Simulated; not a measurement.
# LuZn (Pm-3m): convergence test of the plane-wave cutoff

Aim: a convergence test of the plane-wave cutoff, for LuZn (Pm-3m), run from a script.

Program: an electronic-structure code through its Python package. Level of theory: DFT r2SCAN+D3(BJ) with three-body term, plane waves, PAW. These are calculated values, not measurements.

## 1. The structure

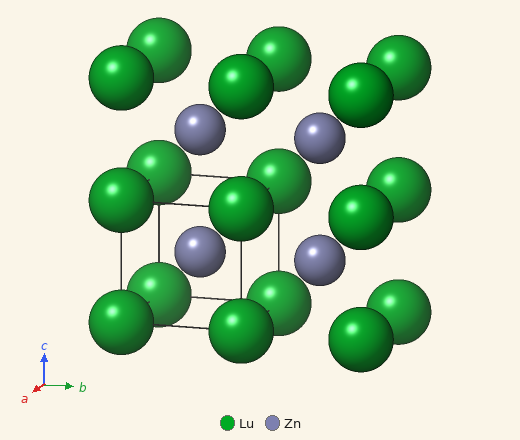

The starting structure, viewed slightly off an axis; lutetium green, zinc blue. 1×2×2 cells are drawn. Atoms on cell faces are repeated.

No structure file is read: the coordinates are typed or built in the script.

## 2. The code

run_ecut.py reads:

```python
"""Convergence of LuZn with the plane-wave cutoff."""

import argparse

import dft
import pandas as pd

parser = argparse.ArgumentParser(description="Convergence of LuZn with the plane-wave cutoff.")
parser.add_argument("--xc", default="r2scan", help="exchange-correlation functional")
parser.add_argument("--dispersion", required=True, help="dispersion correction")
parser.add_argument("--kgrid", type=int, nargs=3, required=True, help="k-point sampling")
parser.add_argument("--occupations", required=True, help="how the bands are filled")
parser.add_argument("--width-ev", type=float, default=0.2, help="smearing width (eV)")
parser.add_argument("--mixing-beta", type=float, default=0.1, help="density mixing step")
parser.add_argument("--tolerance", type=float, default=1e-05, help="SCF tolerance (eV)")
parser.add_argument("--max-scf", type=int, default=100, help="most SCF iterations")
args = parser.parse_args()

system = (
    dft.Lattice.from_parameters(3.491, 3.491, 3.491, alpha=90.0, beta=90.0, gamma=90.0)
    .atom("Lu", (0.0, 0.0, 0.0))
    .atom("Zn", (0.5, 0.5, 0.5))
)

setup = (
    system.calculation()
    .functional(args.xc, dispersion=args.dispersion)
    .kpoints(*args.kgrid, center="monkhorst-pack")  # the mesh must be finer for metals
    .occupations(args.occupations, width=args.width_ev)
    .mixing("anderson", beta=args.mixing_beta)
    .scf(tolerance=args.tolerance, max_iterations=args.max_scf)
)

rows = []
for value in [300, 375, 450, 525]:
    summary = setup.basis(value).run().report
    rows.append((value, summary["free_energy_ev"] / len(summary["lattice"]["sites"]), summary["n_iterations"], summary["n_pw"]))

table = pd.DataFrame(rows, columns=["cutoff (eV)", "F/atom (eV)", "iterations", "plane waves"])
print(table.round(5).to_string(index=False))

# the last row is the reference
for row in rows[:-1]:
    shift = 1000 * (row[1] - rows[-1][1])
    print(f"{row[0]}: {shift:+.2f} meV/atom" + ("  (within 5 meV)" if abs(shift) < 5 else ""))
```

## 3. The calls as engine input

The engine receives this input (first run):

```yaml
crystal:
  lattice:
    a: 3.491
    b: 3.491
    c: 3.491
    alpha: 90.0
    beta: 90.0
    gamma: 90.0
  atoms:
    - { symbol: Lu, position: [0.0, 0.0, 0.0] }
    - { symbol: Zn, position: [0.5, 0.5, 0.5] }
basis:
  ecutwfc: 300.0
kpoints:
  mp_grid:
    grid: [8, 8, 8]
    shift: [0.5, 0.5, 0.5]
hamiltonian:
  xc: r2scan
  dispersion: d3bjatm
scf:
  max_iter: 100
  convergence:
    dr2_threshold: 1.0e-05
  mixing:
    algorithm: anderson
    beta: 0.1
  occupations:
    method: fermi_dirac
    width: 0.2
```

## 4. Launch

Command:

```bash
$ python run_ecut.py --dispersion d3bjatm --kgrid 8 8 8 --occupations fermi_dirac
```

The log of the run:

```text
DeckWarning: basis.ecutwfc = 300 eV is below the records' recommended 500 eV, and the density's cutoff is lower with it unless basis.ecutrho_ratio is high enough to keep the records' density cutoff: compare with a run at a higher cutoff
DeckWarning: basis.ecutwfc = 375 eV is below the records' recommended 500 eV, and the density's cutoff is lower with it unless basis.ecutrho_ratio is high enough to keep the records' density cutoff: compare with a run at a higher cutoff
DeckWarning: basis.ecutwfc = 450 eV is below the records' recommended 500 eV, and the density's cutoff is lower with it unless basis.ecutrho_ratio is high enough to keep the records' density cutoff: compare with a run at a higher cutoff
 cutoff (eV)  F/atom (eV)  iterations  plane waves
         300  -9035.18098          13          485
         375  -9035.25851          14          739
         450  -9035.26403          16          925
         525  -9035.26582          14         1189
300: +84.84 meV/atom
375: +7.31 meV/atom
450: +1.79 meV/atom  (within 5 meV)
```

(Warnings from the package without file and line.)

Run time: 21 s. Hardware: 1 thread of Arm Neoverse V2, shared host; peak memory 0.5 GiB.

## 5. Inputs of later runs

The engine's inputs for the other runs:

Run 2, against run 1:

```diff
@@ -13 +13 @@
-  ecutwfc: 300.0
+  ecutwfc: 375.0
```

Run 3, against run 1:

```diff
@@ -13 +13 @@
-  ecutwfc: 300.0
+  ecutwfc: 450.0
```

Run 4, against run 1:

```diff
@@ -13 +13 @@
-  ecutwfc: 300.0
+  ecutwfc: 525.0
```

## 6. The engine's runs

The 4 runs, in the order started:

```tsv
run	cutoff (eV)	energy from run 4 (meV/atom)	SCF cycles	CPU time (s)
1	300	84.84	13	2.6
2	375	7.31	14	4.2
3	450	1.79	16	6.6
4	525	0.00	14	5.8
```

Energies are free energies F = E - TS of the smeared occupations. 

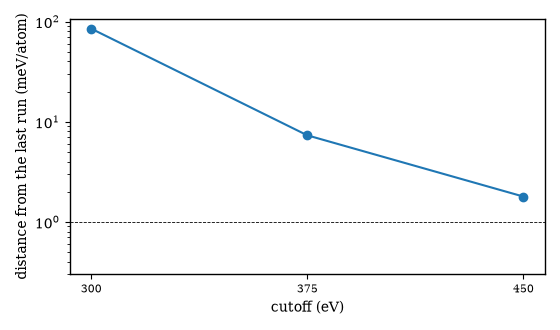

How far each run lies from the last one; the dashed line marks 1 meV/atom.

## 7. Summary of results

```
                              quantity           value
                         runs compared               4
       last run but one, from the last  +1.79 meV/atom
within 5 meV/atom of the last run from             450
```

In words: Runs 1, 2, 3: each has a cutoff under the recommended one, so what rests on them isn't a property of the system. From 450 eV on it stays within 5 meV an atom of the value at 525 eV; the first row (300 eV) is off by 84.8 meV and the last but one by 1.79 meV. The energy falls steadily, as expected when plane waves are added. The last run costs about 2.2 times the first. Reading the output:
- For a metal this k-point mesh is coarse: on a finer one energies can move by several to tens of meV an atom and pressures by half a GPa or more, differences at one mesh by less.
- The smearing is wide enough that free energy and stress hold a thermal part of the electrons.
- Shifts are counted from the last row, which is itself no proven limit.
